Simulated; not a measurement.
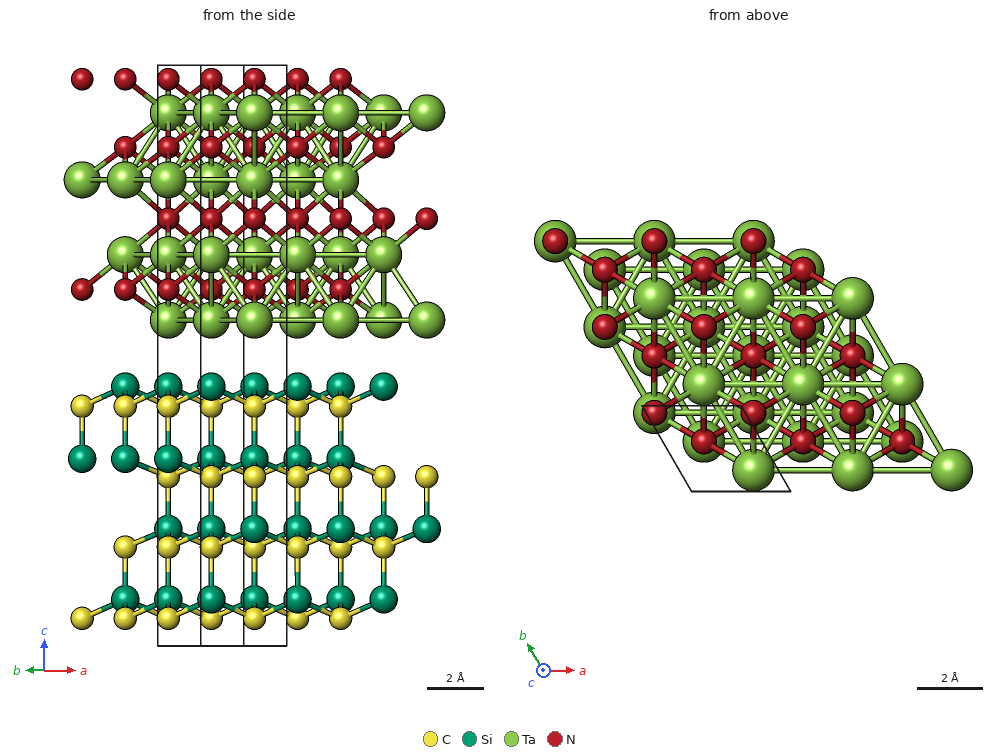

A ball-and-stick picture of a periodic stack of two materials, seen from the side and from above; the box is the simulation cell in a reduced setting, and 3×3 cells are drawn in the plane (a layer on the cell's face shows at both ends).

**Which crystals and which planes make up the interface?**

SiC (1 1 1) (F-43m, 8 atoms) and TaN (1 1 1) (Fm-3m, 8 atoms).

**Give the in-plane cell and the period of the stack.**

The in-plane vectors are 3.08 and 3.08 Å long, those of SiC, to which TaN is strained; the stack repeats after 20.8 Å.

The atoms and the stacking vector were relaxed with DFT PBEsol, scalar-relativistic, plane waves, PAW, the in-plane cell held. The two parents, named as they started, are listed structures, not always the stable forms, and thin layers can change their stacking on relaxation.

A run of the PBEsol cell relaxation behind this (16 atoms in its input) took 14 min on 2 threads of AMD EPYC 7R43 (Zen 3), with a peak memory of 1 GiB. The host was shared, so the time is rough. The program was a development build.
